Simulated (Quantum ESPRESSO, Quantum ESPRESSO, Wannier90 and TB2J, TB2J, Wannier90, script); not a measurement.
# TB2J couplings of MnPt against self-consistent energies

How well do couplings taken about one state of MnPt predict the energy of another order?

Calculated with Quantum ESPRESSO, Wannier90 and TB2J; PBE, plane waves, collinear spins.

## 1. Set-up

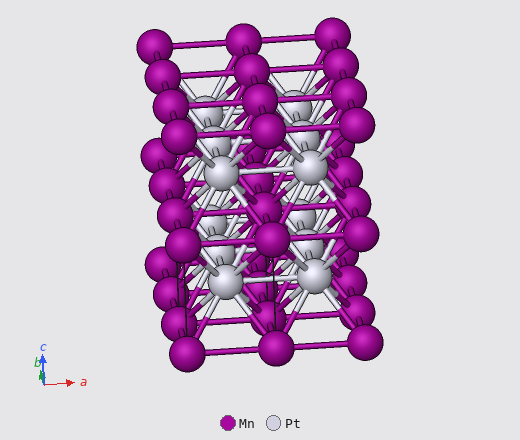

Start, viewed slightly off an axis; manganese purple, platinum light grey. 2×3×2 cells are drawn. Some periodic images of atoms are drawn too.

The cell is taken from the Crystallography Open Database. 

## 2. The magnetic state

Isotropic couplings come from the two spin channels of a collinear state, so this run has no spin–orbit coupling. It also sets the energy scale for the windows.

Starting order: parallel moments.

scf.in reads:

```
&control
  calculation = 'scf', prefix = 'w', outdir = './tmp', pseudo_dir = './pseudo'
/
&system
  ibrav = 0, nat = 2, ntyp = 2
  ecutwfc = 82
  occupations = 'smearing', smearing = 'fd', degauss = 0.003675
  nbnd = 29
  nspin = 2
  starting_magnetization(1) = 0.350
/
&electrons
  conv_thr = 1e-09, mixing_beta = 0.2, mixing_mode = 'plain', electron_maxstep = 100
/
CELL_PARAMETERS angstrom
 2.83000000 0.00000000 0.00000000
 0.00000000 2.83000000 0.00000000
 0.00000000 0.00000000 3.66000000
ATOMIC_SPECIES
 Mn 1.0 Mn.upf
 Pt 1.0 Pt.upf
ATOMIC_POSITIONS crystal
 Mn 0.00000000 0.00000000 0.00000000
 Pt 0.50000000 0.50000000 0.50000000
K_POINTS automatic
 9 9 8 0 0 0
```

Launch:

```console
OMP_NUM_THREADS=1 mpirun -n 4 pw.x -nk 4 -in scf.in > scf.out
```

Numbers of over 12 decimals in the logs are rounded to 6 here.

Output:

```text
[excerpt: banner, timings and solver notes left out]
Program PWSCF v.7.5 starts
     bravais-lattice index     =            0
     lattice parameter (alat)  =       5.3479  a.u.
     unit-cell volume          =     197.8111 (a.u.)^3
     number of atoms/cell      =            2
     number of atomic types    =            2
     number of electrons       =        33.00
     number of Kohn-Sham states=           29
     kinetic-energy cutoff     =      82.0000  Ry
     charge density cutoff     =     328.0000  Ry
     scf convergence threshold =      1.0E-09
     mixing beta               =       0.2000
     number of iterations used =            8  plain     mixing
     Exchange-correlation= PBE
                           (   1   4   3   4   0   0   0)
     celldm(1)=   5.347925  celldm(2)=   0.000000  celldm(3)=   0.000000
     celldm(4)=   0.000000  celldm(5)=   0.000000  celldm(6)=   0.000000
     crystal axes: (cart. coord. in units of alat)
               a(1) = (   1.000000   0.000000   0.000000 )
               a(2) = (   0.000000   1.000000   0.000000 )
               a(3) = (   0.000000   0.000000   1.293286 )
     reciprocal axes: (cart. coord. in units 2 pi/alat)
               b(1) = (  1.000000  0.000000  0.000000 )
               b(2) = (  0.000000  1.000000  0.000000 )
               b(3) = (  0.000000  0.000000  0.773224 )
     PseudoPot. # 1 for Mn read from file:
     ./pseudo/Mn.upf
     Pseudo is Norm-conserving + core correction, Zval = 15.0
     Generated using ONCVPSP code by D. R. Hamann
     PseudoPot. # 2 for Pt read from file:
     ./pseudo/Pt.upf
     Pseudo is Norm-conserving + core correction, Zval = 18.0
     Generated using ONCVPSP code by D. R. Hamann
     atomic species   valence    mass     pseudopotential
     Mn               15.00     1.00000     Mn( 1.00)
     Pt               18.00     1.00000     Pt( 1.00)
     Starting magnetic structure
     atomic species   magnetization
     Mn              0.350
     Pt              0.000
     16 Sym. Ops., with inversion, found
   Cartesian axes
     site n.     atom                  positions (alat units)
         1        Mn     tau(   1) = (   0.0000000   0.0000000   0.0000000  )
         2        Pt     tau(   2) = (   0.5000000   0.5000000   0.6466431  )
     number of k points=    75  Fermi-Dirac smearing, width (Ry)=  0.0037
[... cut ...]
     total energy              =    -479.07281977 Ry
     estimated scf accuracy    <       0.00000003 Ry
     total magnetization       =     4.22 Bohr mag/cell
     absolute magnetization    =     4.32 Bohr mag/cell
     iteration # 12     ecut=    82.00 Ry     beta= 0.20
     total energy              =    -479.07281979 Ry
     estimated scf accuracy    <       0.00000001 Ry
     total magnetization       =     4.22 Bohr mag/cell
     absolute magnetization    =     4.32 Bohr mag/cell
     iteration # 13     ecut=    82.00 Ry     beta= 0.20
     total energy              =    -479.07281980 Ry
     estimated scf accuracy    <          1.7E-09 Ry
     total magnetization       =     4.22 Bohr mag/cell
     absolute magnetization    =     4.32 Bohr mag/cell
     iteration # 14     ecut=    82.00 Ry     beta= 0.20
     Magnetic moment per site  (integrated on atomic sphere of radius R)
     atom   1 (R=0.395)  charge= 13.6086  magn=  3.7956
     atom   2 (R=0.395)  charge= 15.8959  magn=  0.3518
     End of self-consistent calculation
     Number of k-points >= 100: set verbosity='high' to print the bands.
     the Fermi energy is    19.4977 ev
!    total energy              =    -479.07281980 Ry
     estimated scf accuracy    <          1.9E-10 Ry
     smearing contrib. (-TS)   =      -0.00074620 Ry
     internal energy E=F+TS    =    -479.07207359 Ry
     The total energy is F=E-TS. E is the sum of the following terms:
     one-electron contribution =    -146.11453562 Ry
     hartree contribution      =      92.86671122 Ry
     xc contribution           =     -84.30943634 Ry
     ewald contribution        =    -341.51481285 Ry
     total magnetization       =     4.22 Bohr mag/cell
     absolute magnetization    =     4.32 Bohr mag/cell
     convergence has been achieved in  14 iterations
     XML data file, charge density, pseudopotentials, collected wavefunctions
     Called by init_run:
     Called by electrons:
     Called by c_bands:
     Called by *egterg:
     Called by h_psi:
                                        0.00s GPU  (    1613 calls)
     General routines
     Parallel routines
=------------------------------------------------------------------------------=
   JOB DONE.
=------------------------------------------------------------------------------=
=------------------------------------------------------------------------------=
   JOB DONE.
=------------------------------------------------------------------------------=
```

Elapsed: 43 s, on 4 MPI ranks of Arm Neoverse V1, shared host.

Numbers from this step:

| Property | Result |
| --- | --- |
| Fermi energy | 19.50 eV |
| magnetization | 4.22 μB |
| absolute magnetization | 4.32 μB |

Spin moment in the sphere by atom:

```tsv
atom	spin moment in the sphere (μB)
Mn1	3.80
Pt2	0.35
```

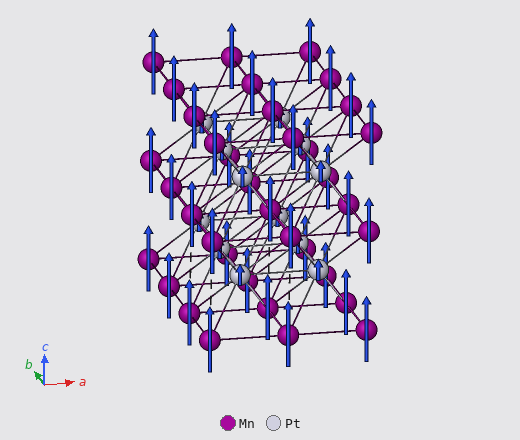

Spin moment in the sphere as arrows, the longest 3.80 μB. Up and down stand for the sign. Arrows give size and sign along the axis of quantisation, drawn up and down the page. Each arrow also spans its atom, so small moments look longer than they are. 2×3×2 cells are drawn. Some periodic images of atoms are drawn too.

The run ends ferromagnetic, in the typed pattern.

## 3. Non-self-consistent run

This interface needs every point of a uniform mesh, without symmetry, and many empty states for the outer window.

nscf.in reads:

```
&control
  calculation = 'nscf', prefix = 'w', outdir = './tmp', pseudo_dir = './pseudo', verbosity = 'low'
/
&system
  ibrav = 0, nat = 2, ntyp = 2
  ecutwfc = 82
  occupations = 'smearing', smearing = 'fd', degauss = 0.003675
  nbnd = 46
  nspin = 2
  starting_magnetization(1) = 0.350
  nosym = .true., noinv = .true.
/
&electrons
  conv_thr = 1e-09, mixing_beta = 0.2, mixing_mode = 'plain', electron_maxstep = 100, diago_full_acc = .true.
/
CELL_PARAMETERS angstrom
 2.83000000 0.00000000 0.00000000
 0.00000000 2.83000000 0.00000000
 0.00000000 0.00000000 3.66000000
ATOMIC_SPECIES
 Mn 1.0 Mn.upf
 Pt 1.0 Pt.upf
ATOMIC_POSITIONS crystal
 Mn 0.00000000 0.00000000 0.00000000
 Pt 0.50000000 0.50000000 0.50000000
K_POINTS crystal
100
 0.0000000000 0.0000000000 0.0000000000 0.01000000
 0.0000000000 0.0000000000 0.2500000000 0.01000000
 0.0000000000 0.0000000000 0.5000000000 0.01000000
 ... (the rest of the uniform mesh)
```

Launch:

```console
OMP_NUM_THREADS=1 mpirun -n 4 pw.x -nk 4 -in nscf.in > nscf.out
```

Output:

```text
[excerpt: banner, timings and solver notes left out]
[banner, memory and clock lines left out]
     bravais-lattice index     =            0
     lattice parameter (alat)  =       5.3479  a.u.
     unit-cell volume          =     197.8111 (a.u.)^3
     number of atoms/cell      =            2
     number of atomic types    =            2
     number of electrons       =        33.00
     number of Kohn-Sham states=           46
     kinetic-energy cutoff     =      82.0000  Ry
     charge density cutoff     =     328.0000  Ry
[...]
new r_m :   0.3953 (alat units)  2.1138 (a.u.) for type    2
     The potential is recalculated from file :
     ./tmp/w.save/charge-density
     Starting wfcs are   20 randomized atomic wfcs +   26 random wfcs
     Band Structure Calculation
     End of band structure calculation
     Number of k-points >= 100: set verbosity='high' to print the bands.
     the Fermi energy is    19.4691 ev
     (compare with:    19.4977 eV, computed in scf)
     XML data file, pseudopotentials, collected wavefunctions
                                        0.00s GPU  (    1736 calls)
                                        0.00s GPU  (    1736 calls)
```

Elapsed: 60 s, on 4 MPI ranks.

## 4. The interface to Wannier90, spin up

Overlaps and projections are written for Wannier90; the same call with spin_component = 'down' serves the other channel.

pw2wan.in reads:

```
&inputpp
  outdir = './tmp', prefix = 'w', seedname = 'w_up'
  write_mmn = .true., write_amn = .true., spin_component = 'up'
/
```

Launch:

```console
OMP_NUM_THREADS=1 mpirun -n 4 pw2wannier90.x -in pw2wan.in > pw2wannier90_up.out
```

Output:

```text
[excerpt: banner, timings and solver notes left out]
[banner, memory and clock lines left out]
     Reading nscf_save data
     ./tmp/w.save/
     IMPORTANT: XC functional enforced from input :
     Exchange-correlation= PBE
                           (   1   4   3   4   0   0   0)
     Any further DFT definition will be discarded
     Please, verify this is what you really want
     Reading collected, re-writing distributed wavefunctions
      Spin CASE ( up )
  Wannier mode is: standalone
  -----------------
  *** Reading nnkp
  -----------------
[...]
[... cut ...]
    0.500000    0.500000    0.646643  2  4  1    1.000000
    0.500000    0.500000    0.646643  2  5  1    1.000000
  Reading data about k-point neighbours
  All neighbours are found
  Opening pp-files
  *** Compute  A projections
  Number of local k points =      200
  AMN calculated
  ---------------
  *** Compute  M
  ---------------
  Number of local k points =      200
  MMN calculated
  *** Orbital terms are not computed
  *** SHC terms are not computed
  ----------------
  *** Write bands
  ----------------
  *** Plot info is not printed
  *** Parity info is not printed
  ------------
  *** Stop pp
  ------------
     Internal routines:
     Internal routines:
```

Run time: 15 s. Hardware: 4 MPI ranks.

## 5. Wannier90, spin up

The subspace is chosen for smoothness across the zone with the frozen states kept; with no localisation steps the functions are the projections of the trial orbitals on that subspace.

w_up.win reads:

```
num_wann = 18
num_bands = 38
exclude_bands = 1-8
dis_win_max = 63.66
dis_froz_max = 22.5
dis_num_iter = 100
dis_conv_tol = 1e-7
dis_mix_ratio = 0.8
num_iter = 0
conv_tol = 1e-6
conv_window = 4
num_print_cycles = 50
guiding_centres = true
write_hr = true
write_xyz = true
begin projections
f=0.000000,0.000000,0.000000:s;p;d
f=0.500000,0.500000,0.500000:s;p;d
end projections
begin unit_cell_cart
ang
 2.83000000 0.00000000 0.00000000
 0.00000000 2.83000000 0.00000000
 0.00000000 0.00000000 3.66000000
end unit_cell_cart
begin atoms_frac
Mn 0.00000000 0.00000000 0.00000000
Pt 0.50000000 0.50000000 0.50000000
end atoms_frac
mp_grid = 5 5 4
begin kpoints
 0.0000000000 0.0000000000 0.0000000000
 0.0000000000 0.0000000000 0.2500000000
 0.0000000000 0.0000000000 0.5000000000
 ... (the rest of the uniform mesh)
end kpoints
```

Launch:

```console
OMP_NUM_THREADS=1 mpirun -n 4 wannier90.x w_up > wannier90_up.out
```

Output:

```text
[excerpt: banners, tables of k-points and intermediate centres left out]
                                    SYSTEM
                                    ------
                              Lattice Vectors (Ang)
                    a_1     2.830000   0.000000   0.000000
                    a_2     0.000000   2.830000   0.000000
                    a_3     0.000000   0.000000   3.660000
                   Unit Cell Volume:      29.31257  (Ang^3)
                        Reciprocal-Space Vectors (Ang^-1)
                    b_1     2.220207   0.000000   0.000000
[...]
 All done: wannier90 exiting
```

Read from the output:

```
gauge-invariant spread : 12.23 Å²
diagonal spread        : 0 Å²
off-diagonal spread    : 9.214 Å²
total spread           : 21.44 Å²
```

Interpolated by postw90 (geninterp) along a path through the zone, the model misses the run's bands near the Fermi energy by 24 meV r.m.s. (144 meV at most).

## 6. Wannier90, spin down

w_dn.win is the same file as w_up.win; the overlaps are those of the other spin channel.

Launch:

```console
OMP_NUM_THREADS=1 mpirun -n 4 wannier90.x w_dn > wannier90_dn.out
```

Output:

```text
[excerpt: banners, tables of k-points and intermediate centres left out]
                                    SYSTEM
                                    ------
                              Lattice Vectors (Ang)
                    a_1     2.830000   0.000000   0.000000
                    a_2     0.000000   2.830000   0.000000
                    a_3     0.000000   0.000000   3.660000
                   Unit Cell Volume:      29.31257  (Ang^3)
                        Reciprocal-Space Vectors (Ang^-1)
                    b_1     2.220207   0.000000   0.000000
[...]
 All done: wannier90 exiting
```

Numbers from this step:

* gauge-invariant spread: 12.64 Å²
* diagonal spread: 0 Å²
* off-diagonal spread: 9.545 Å²
* total spread: 22.18 Å²

Interpolated by postw90 (geninterp) along a path through the zone, the model misses the run's bands near the Fermi energy by 19 meV r.m.s. (80 meV at most).

## 7. Couplings by TB2J, mesh 9×9×7

TB2J builds Green's functions from the two spin models and rotates the on-site exchange splitting of each magnetic atom.

Launch:

```console
OMP_NUM_THREADS=1 wann2J.py --posfile POSCAR --efermi 19.4977 --kmesh 9 9 7 --elements Mn --prefix_up w_up --prefix_down w_dn --emin -10.5 --nz 60 --rcut 8 --np 1 --output_path TB2J_results > tb2j.out
```

Output:

```text
TB2J version 0.9.22
Copyright (C) 2018-2026  TB2J group.
This software is distributed with the 2-Clause BSD License, without any warranty. For more details, see the LICENSE file delivered with this software.
Reading atomic structure from file ./POSCAR.
Reading Wannier90 hamiltonian: spin up.
Reading Wannier90 hamiltonian: spin down.
Starting to calculate exchange.
Using CPU for calculation.
starting to prepare eigenvalues and eigenvectors for 567 k-points...
Finished preparing eigenvalues and eigenvectors.
starting to prepare eigenvalues and eigenvectors for 567 k-points...
Finished preparing eigenvalues and eigenvectors.
A gap is found at -9.891056, set emin to it.
Green's function Calculation started.
All calculation finished. The results are in TB2J_results directory.
```

The first shells (meV; mean, least and largest); the sums below use all pairs:

```tsv
pair	distance (Å)	pairs	mean	least	largest
Mn-Mn	2.830	4	-40.9	-40.9	-40.9
Mn-Mn	3.660	2	23.7	23.7	23.7
Mn-Mn	4.002	4	-6.43	-6.43	-6.42
Mn-Mn	4.626	8	-4.63	-4.64	-4.62
Mn-Mn	5.423	8	-3.18	-3.18	-3.17
Mn-Mn	5.660	4	0.316	0.316	0.316
Mn-Mn	6.328	8	0.240	0.237	0.243
Mn-Mn	6.740	8	-0.826	-0.830	-0.822
```

A run on the coarser mesh 5×5×5 gave -44.6 meV for the first shell, close to this value; farther shells can move more.

(Continued in part 2 of 2.)

[Logs and program files are shortened in this print: banners, set-up blocks, solver, clock and traceback lines can be left out without a mark of their own.]

[Logs are printed without paths, hosts, clocks, repeated set-up lines and the standing remarks that a program may print on its own settings, such as how far it seeks lower states.]

[Hosts, paths, dates, database ids (printed as entryN), source tags and the programs' standing remarks are cut or masked in the printed files.]

[Where a cell is said to come from a database of computed structures, the database is the Materials Project.]

[Lattice constants of own cells that a recipe calls measured were typed without a cited source.]
